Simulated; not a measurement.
# Charge state +1 of Ga_i (4-fold void) in Ga2O3 (R-3c), part 2 of 2

Aim: the structure, spin and electronic states of Ga_i (4-fold void) in Ga2O3 (R-3c) with charge +1. The model is a cell of 80 host atoms with 1 Ga put in.

Plane-wave PAW DFT, PBEsol; relaxation and single points of a defect supercell at fixed charge in a uniform background.

So far: Starting point; Relaxation, PBEsol.

## Step 3: Single point

Level of this step: plane-wave PAW DFT, PBEsol; single point of a charged defect supercell on the structure relaxed with PBEsol; PAW set soft_1.

Defect states can disperse in a cell of this size, so the energy is taken again at a 2×2×2 shifted mesh, on the relaxed structure. This run also reports how far each state near the gap is spread.

The sampling is now a 2×2×2 shifted mesh.

The input, qp1.point/input.yaml:

```yaml
crystal:
  checkpoint: "../qp1.relax.run"
  host: checkpoint
total_charge: 1
basis:
  ecutwfc: 420
  xc_grid: 2
hamiltonian:
  xc: pbesol
  pseudopotentials: { kind: paw, paw: { folder: soft_1 }, xc_functional: pbe }
kpoints:
  mp_grid: { grid: [2, 2, 2], shift: [0.5, 0.5, 0.5] }
scf:
  occupations: { method: fermi_dirac, width: 0.01 }
  max_iter: 60
output:
  forces: true
  eigenvalues: true
  charged_corrections:
    epsilon: [4.48, 4.48, 4.34]
    static_epsilon: [13.08, 13.08, 18.82]
    defect_position: [0.043095, 0.488884, 0.447135]
  eigenstates: { localisation: true }
  populations: true
  band_densities: [{ bands: [v1, v1] }, { bands: [c1, c1] }]
  write_density: true
  write_potential: true
  volumetric_format: npy
checkpoint:
  read: "../qp1.relax.run"
  write: "../qp1.point.run"
  compress: false
  write_wavefunctions: false
  write_every: 100000
```

Command:

```sh
> dft run input.yaml --threads 4 --pin off --max-ram 15073MiB --backend cpu --events-out ev --progress --plain --runs-dir out
```

Numbers of over 12 decimals in the logs are rounded to 6 here.

What it wrote:

```text
[...]
crystal.checkpoint: the structure is that of <dir>, a `relax` run, at its step 6: its result, under pbesol at a charge of 1 e; 81 atoms read, 0 with a starting moment; crystal.structure_sha256 for this input is
[...]
Crystal: 81 atoms, lattice volume = 776.784 Å³
Basis set: ecut = 420 eV, 15215 PW (Γ), exchange–correlation on 144×144×144 points (8 copies of the dense FFT grid, shifted against one another)
Bands: 439, of which v1, the nominal top of the filled ones, is band 358 counted from 1 (357 counted from 0)
Symmetry: 1 space group operations
[...]
k-points: 4 of 8 (time reversal used)
[...]
Stability of the state it starts from, as read at its close in the unpolarized treatment: not read negative (Ritz values of 1 − χ₀K, real part plus size of imaginary part, from 1.0 to 1.3, by its mixing steps under no symmetry)
[...]
iter 1 solved again at ethr=1.18e-6 eV; its pass at ethr=3.10e-3 eV (dr2=8.45e-3 eV) is discarded
[...]
SCF iter   7: F=-150484.289702 eV  HF=-150484.289702 eV  |F-HF|=9.75e-9  |Δ(HF+E_count)|=   2.17e-8  Δρ=2.27e-6  dr2=3.04e-8  ethr=1.40e-11  ⟨swp⟩=10.5  Hψ=11470  notcnv=0
SCF 1 converged in 7 iterations: F = -150484.289702 eV  dr2 = 3.04e-8
[...]
SCF converged after 7 iterations
Free energy (F): -150484.289702 eV
[...]
Internal energy: -150484.289702 eV  (E = F + TS)
E sigma→0 (E₀):  -150484.289702 eV
Fermi energy:    13.617870 eV
[...]
--- Forces (eV/Å), atoms counted from 1 ---
  atom   1  Ga    -0.01911689    -0.01940025    -0.00729899
  atom   2  Ga    -0.04452192    -0.02369158     0.00556543
  [... 5 atoms left out ...]
  atom   8  O      0.09238701    -0.03000152    -0.01003208
  [... 8 atoms left out ...]
  atom  17  O      0.01996746    -0.09628676     0.01089451
  [... 6 atoms left out ...]
  atom  24  Ga    -0.00289685    -0.04815083    -0.01147525
  [... 1 atom left out ...]
  atom  26  O      0.07493516     0.06239321     0.01175575
  [... 14 atoms left out ...]
  atom  41  Ga     0.00138713     0.00188427     0.00560309
  [... 18 atoms left out ...]
  atom  60  O     -0.07450395    -0.06584111    -0.01087736
  [... 8 atoms left out ...]
  atom  69  O     -0.01572835     0.09591738    -0.00955162
  [... 5 atoms left out ...]
  atom  75  O     -0.09248777     0.03246040     0.01207429
  [... 5 atoms left out ...]
  atom  81  Ga    -0.00146723     0.00052279    -0.00125392
  max |Σ_I F_I| component: 1.35e-7 eV/Å
[...]
F Makov-Payne    = n/a  (the rows are of the electrons' constant alone; dft place-levels tells what screens the charge)
[...]
--- Band table (eV) ---
[...]
[... further k-points left out ...]
--- Löwdin populations: 81 sites ---
  site symbol       q [e]
     0     Ga     11.9850
     1     Ga     11.9907
  [... 5 atoms left out ...]
     7      O      6.6353
  [... 8 atoms left out ...]
    16      O      6.6353
  [... 6 atoms left out ...]
    23     Ga     11.9907
  [... 1 atom left out ...]
    25      O      6.6353
  [... 14 atoms left out ...]
    40     Ga     12.0087
  [... 18 atoms left out ...]
    59      O      6.6353
  [... 8 atoms left out ...]
    68      O      6.6353
  [... 5 atoms left out ...]
    74      O      6.6353
  [... 5 atoms left out ...]
    80     Ga     12.0288
  spilling = 0.002435 (of n_electrons = 716.000000)
--- Band densities, each state counted as filled ---
  window                                       electrons  max residual (eV)  cut levels
  bands: [v1, v1]                               2.000000             3.5e-9           0
  bands: [c1, c1]                               2.000000             7.9e-5           0
```

Run time: 2.6 min. Hardware: 4 threads of Arm Neoverse V1, shared host; peak memory 5.9 GiB.

Under PBEsol at a 2×2×2 shifted mesh the largest force component on this structure is 0.10 eV/Å.

States next to the filling edge at the first k-point, on the run's own zero (eigenstates.tsv). The participation number counts the atoms that a state is spread over, of 81; bands count from 0.

| spin | band | energy (eV) | occupation | participation | largest share on | share |
| --- | --- | --- | --- | --- | --- | --- |
| both | 352 | 9.063 | 2.00 | 42.8 | O78 | 0.04 |
| both | 353 | 9.065 | 2.00 | 32.1 | O29 | 0.09 |
| both | 354 | 9.065 | 2.00 | 32.1 | O6 | 0.09 |
| both | 355 | 9.096 | 2.00 | 24.6 | O29 | 0.11 |
| both | 356 | 9.097 | 2.00 | 24.2 | O6 | 0.11 |
| both | 357 | 12.265 | 2.00 | 80.1 | Ga34 | 0.02 |
| both | 358 | 14.090 | 0.00 | 78.5 | Ga34 | 0.02 |
| both | 359 | 15.069 | 0.00 | 42.0 | Ga34 | 0.06 |
| both | 360 | 15.254 | 0.00 | 60.5 | Ga81 | 0.04 |
| both | 361 | 15.261 | 0.00 | 57.9 | Ga51 | 0.04 |
| both | 362 | 15.262 | 0.00 | 57.9 | Ga62 | 0.04 |

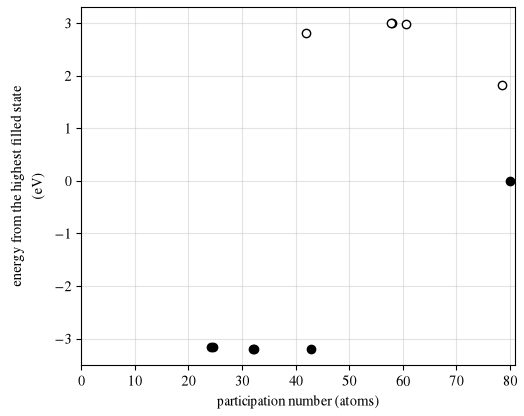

States next to the filling edge at the first k-point: energy against spread. Filled marks are occupied, open marks empty.

Under PBEsol at the first k-point of a 2×2×2 shifted mesh, the highest filled state is spread over 80 of 81 atoms, and the lowest empty one, 1.83 eV above it, is spread over 79 of 81 atoms.

Löwdin populations of the atoms near the centre, and their excess over far atoms of the same element, which can also hold differences between inequivalent host sites (the log counts sites from 0):

| atom | distance from the centre (Å) | electrons | excess |
| --- | --- | --- | --- |
| Ga81 | 0.52 | 12.029 | 0.045 |
| O8 | 1.70 | 6.635 | -0.004 |
| O26 | 1.74 | 6.635 | -0.004 |
| O69 | 1.74 | 6.635 | -0.004 |
| Ga41 | 2.29 | 12.009 | 0.025 |
| O17 | 2.30 | 6.635 | -0.004 |
| O60 | 2.30 | 6.635 | -0.004 |
| O75 | 2.33 | 6.635 | -0.004 |

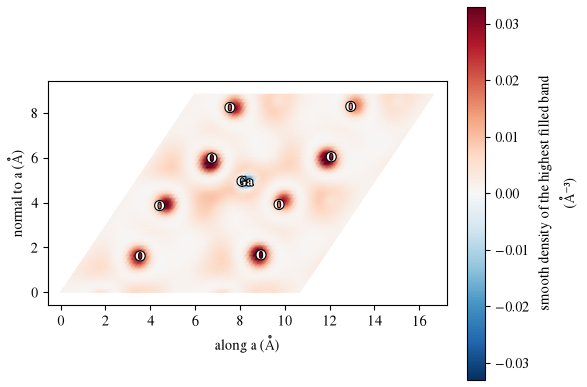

Smooth density of the highest filled band in the ac plane at fractional y = 0.489, through the centre, with atoms of O and Ga within 0.45 Å of it.

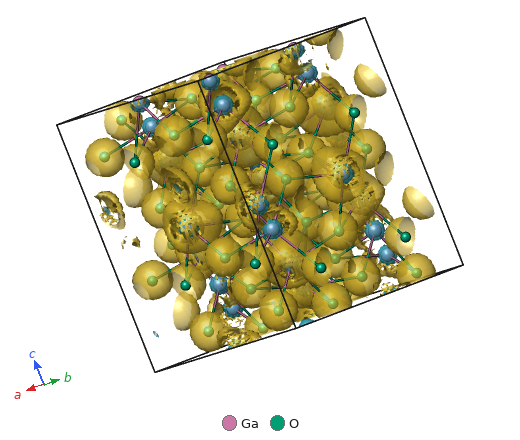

Surfaces of smooth density of the highest filled band = ±0.0049 Å⁻³, which hold about 50 % of the integral of its size. The two colours are the two signs.

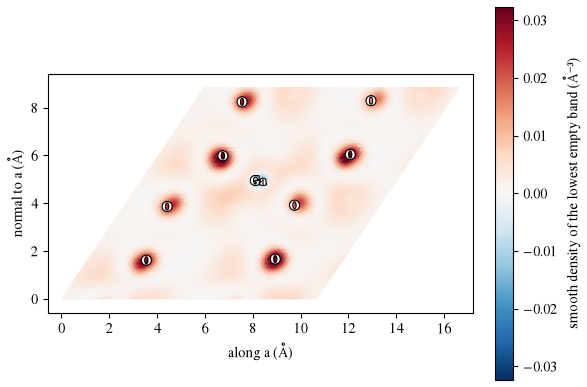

Smooth density of the lowest empty band in the ac plane at fractional y = 0.489, through the centre, with atoms of O and Ga within 0.45 Å of it.

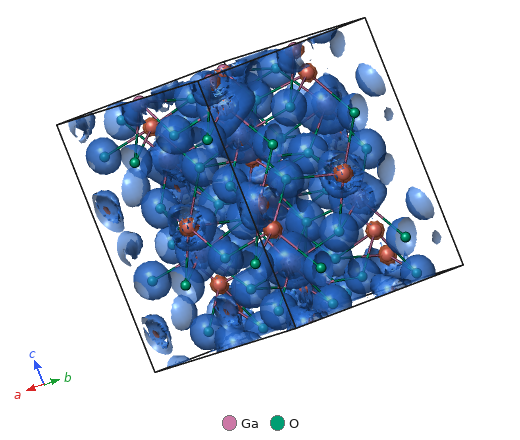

Surfaces of smooth density of the lowest empty band = ±0.005 Å⁻³, which hold about 50 % of the integral of its size. The two colours are the two signs.

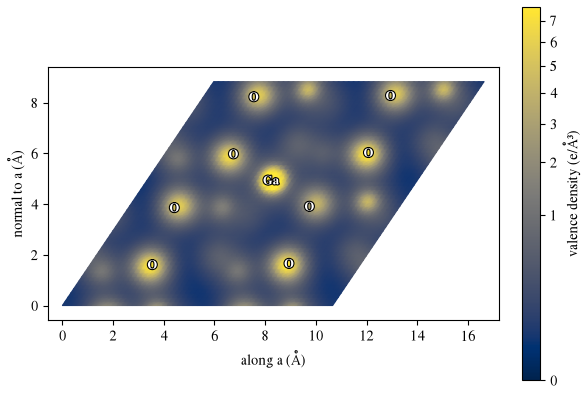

Valence density in the ac plane at fractional y = 0.489, through the centre, with atoms of O and Ga within 0.45 Å of it. It is the smooth field of the valence electrons, not physical close to the nuclei. The colour scale is stretched toward low values.

## Step 4: Summary of results

- charge: +1
- total moment: none, the run has no spin polarisation
- energy gained in the first finished relaxation of this state as set up: 10.14 eV, from the start as set up
- largest displacement from the places given at the start: 0.51 Å
- neighbours of Ga81: O 1.97, O 1.97, O 1.97, O 1.97, O 1.97, O 1.97 Å
- highest filled state at the first k-point: spread over 80 of 81 atoms
- lowest empty state at the first k-point: 1.83 eV above it, spread over 79 of 81 atoms

At charge +1 the cell relaxes by 10.14 eV from its start (a figure that depends in part on that start) in its first finished relaxation; after the last one (PBEsol) atoms stand up to 0.51 Å from the places given at the start; at the first k-point the highest filled state is spread over 80 of 81 atoms and the lowest empty one lies 1.83 eV above it. The energy fell by 10.138 eV from the randomly displaced start; against the sites as typed, Ga81 ends farthest off, by 0.51 Å, once the mean shift is taken out. Limits: PBEsol makes the gap too small and tends to spread out bound carriers.

[Logs are printed without paths, hosts, clocks, repeated set-up lines and the standing remarks that a program may print on its own settings, such as how far it seeks lower states.]

[Hosts, paths, dates, database ids (printed as entryN), source tags and the programs' standing remarks are cut or masked in the printed files.]

[A defect's name tells the site on which it was built; relaxed atoms can leave that site.]

[For some hosts the program warned that the k-mesh of the response run may be too coarse for force constants and the static dielectric constant; such warnings are not shown here.]
